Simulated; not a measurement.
# Energy of Be along a strain of the cell

System: Be (P6₃/mmc, 2 atoms in the cell).
Method: DFT PBE, scalar-relativistic, plane waves, PAW, no spin polarisation.

The 5 runs differ only in the geometry, by a strain of the cell at fixed fractional positions. Against run 3, the strain is εzz = η. The structure derives from an entry of the Crystallography Open Database.

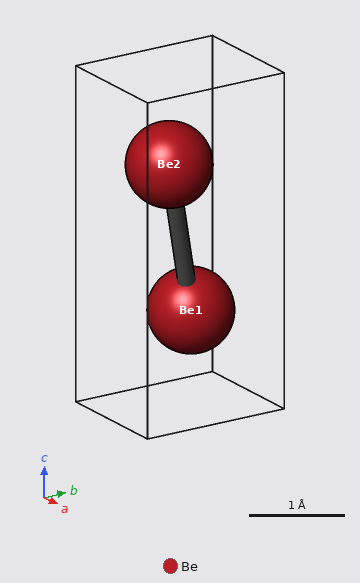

Figure 1. The structure of run 3 (ball-and-stick view of the cell of the calculation, seen slightly off an axis; atoms are numbered from 1 in the order of the input). An atom can appear more than once, as a periodic image.

**Input of run 3**
```yaml
crystal:
  lattice:
    - [2.2305169254, 0.0, 0.0]
    - [-1.1152584627, 1.9316843209, 0.0]
    - [0.0, 0.0, 3.6009]
  atoms:
    - { symbol: Be, position: [0.3333333333, 0.6666666667, 0.25] }
    - { symbol: Be, position: [0.6666666667, 0.3333333333, 0.75] }
basis:
  ecutwfc: 420
kpoints:
  mp_grid: { grid: [24, 24, 14] }
hamiltonian:
  xc: pbe
scf:
  occupations: { method: gaussian, width: 0.15 }
output:
  forces: true
  stress: true
  eigenvalues: true
```

Command:
```bash
dft run input.yaml --threads 1 --pin off --max-ram 2560MiB --backend cpu --events-out ev --progress --plain --runs-dir out
```

Lattice vectors (Å) and fractional positions of run 3:
```
   2.230517    0.000000    0.000000
  -1.115258    1.931684    0.000000
   0.000000    0.000000    3.600900
Be  0.333333  0.666667  0.250000
Be  0.666667  0.333333  0.750000
```

Run 2 differs from it as follows:
```diff
-    - [0.0, 0.0, 3.6009]
+    - [0.0, 0.0, 3.5468865]
```

**Results, with one run withheld**

```tsv
run	strain parameter η (%)	free energy per atom, from the lowest run given (meV)	pressure (GPa)
1	−3.0000	3.13	6.73
2	−1.5000	?	?
3	0.0000	0.00	2.26
4	1.5000	4.76	0.32
5	3.0000	13.15	−1.38
```

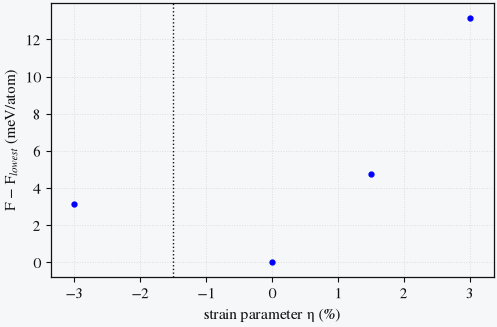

Figure 2. Free energy per atom of the runs given; the dotted line marks run 2.

Fit the runs given and predict run 2.

A quadratic polynomial in the coordinate, fitted to the 4 runs given, misses them by at most 0.13 meV per atom. With x = η − 0.3750, it reads F = 0.85219 + 2.3523 x + 0.89556 x² (meV per atom). At run 2 it gives −0.41 meV per atom, and the run itself gives −0.70. The fit has its minimum at η = −0.9383 %.

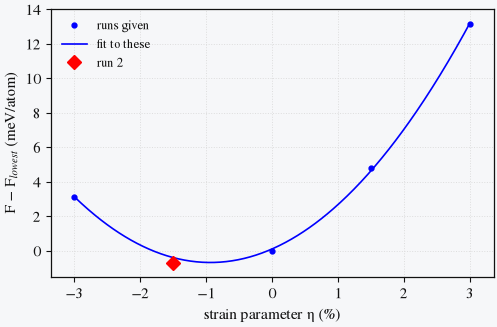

Figure 3. The fit and the withheld run.

**Output, shortened to warnings, some set-up lines, iterations and results (run 2)**
```
Basis set: ecut = 420 eV, 311 PW (Γ), exchange–correlation on 30×30×48 points (8 copies of the dense FFT grid, shifted against one another)
Symmetry: 24 space group operations
k-points: 488 of 8064
Initial density: superposition of atomic densities (neutral atoms: chi_scale 0, normalization atom), corrected by the library's trained network
[...]
SCF iter   1: F=—  HF=-185.518669 eV  |F-HF|=—  |Δ(HF+E_count)|=         —  Δρ=1.38e-3  dr2=1.99e-4  ethr=1.77e-3  ⟨swp⟩=5.3  Hψ=24820  notcnv=0
SCF iter   2: F=—  HF=-185.518703 eV  |F-HF|=—  |Δ(HF+E_count)|=   3.35e-5  Δρ=8.55e-4  dr2=7.91e-5  ethr=4.97e-6  ⟨swp⟩=1.3  Hψ=6988  notcnv=0
SCF iter   3: F=—  HF=-185.518696 eV  |F-HF|=—  |Δ(HF+E_count)|=   6.68e-6  Δρ=2.70e-5  dr2=5.98e-8  ethr=1.98e-6  ⟨swp⟩=1.0  Hψ=2926  notcnv=0
SCF iter   4: F=-185.518696 eV  HF=-185.518696 eV  |F-HF|=6.84e-10  |Δ(HF+E_count)|=   3.85e-7  Δρ=4.82e-6  dr2=2.83e-9  ethr=1.49e-9  ⟨swp⟩=2.2  Hψ=3833  notcnv=0
SCF iter   5: F=-185.518696 eV  HF=-185.518696 eV  |F-HF|=2.39e-12  |Δ(HF+E_count)|=  6.07e-10  Δρ=4.57e-7  dr2=1.59e-11  ethr=7.07e-11  ⟨swp⟩=1.0  Hψ=2928  notcnv=0
SCF iter   6: F=-185.518696 eV  HF=-185.518696 eV  |F-HF|=8.53e-14  |Δ(HF+E_count)|=  3.89e-12  Δρ=3.36e-8  dr2=1.11e-13  ethr=1.00e-12  ⟨swp⟩=1.0  Hψ=7377  notcnv=0
SCF 1 converged in 6 iterations: F = -185.518696 eV  dr2 = 1.11e-13
SCF converged after 6 iterations
Free energy (F): -185.518696 eV
Harris-Foulkes:  -185.518696 eV  (|F-HF|=8.53e-14)
Internal energy: -185.516412 eV  (E = F + TS)
E sigma→0 (E₀):  -185.517554 eV
Entropy (-TS):   -0.002284 eV (-1.142 meV/atom)
Fermi energy:    8.457842 eV
--- Per-component energies (eV) ---
  E_band       = 13.165984
  E_kinetic    = 43.008635
  E_local      = 5.965060  (includes V_loc(G=0)·N_el)
  E_nonlocal   = 9.024943
  E_hartree    = 0.082550
  E_xc         = -39.935849
  E_vxc        = -42.091989  (∫ρ·V_xc dr)
  E_paw        = -119.211502  (= ΣΔE_a)
  E_vpaw       = -2.905764  (= ΣTr[D̂ρ^β])
  E_aug_tail   = -0.000001  (compensation charges beyond the density's cutoff)
  E_ewald      = -84.450248
  E_smearing   = -0.002284  (= −TS)
  E_closure    = -0.000000  (closes the sum)
  Σ components = -185.518696   (vs F -185.518696, Δ=0.00e0)
--- Forces (eV/Å), atoms counted from 1 ---
  atom   1  Be     0.00000000     0.00000000     0.00000000
  atom   2  Be    -0.00000000    -0.00000000    -0.00000000
  max |Σ_I F_I| component: 7.40e-17 eV/Å
--- Stress (GPa, compression-positive) ---
        5.552650       0.000000       0.000000
       -0.000000       5.552650       0.000000
        0.000000       0.000000       2.053710
  P = ⅓ Tr σ = 4.3863 GPa (43.863 kbar)
```

Timing: 5 timed runs behind this (PBE single point; inputs of 2 atoms) took 1.7 to 2.6 s of wall time each (median 2.1 s), on one thread of virtual AMD Turin (Zen 5). The hosts were shared with other jobs. The program was a development build.
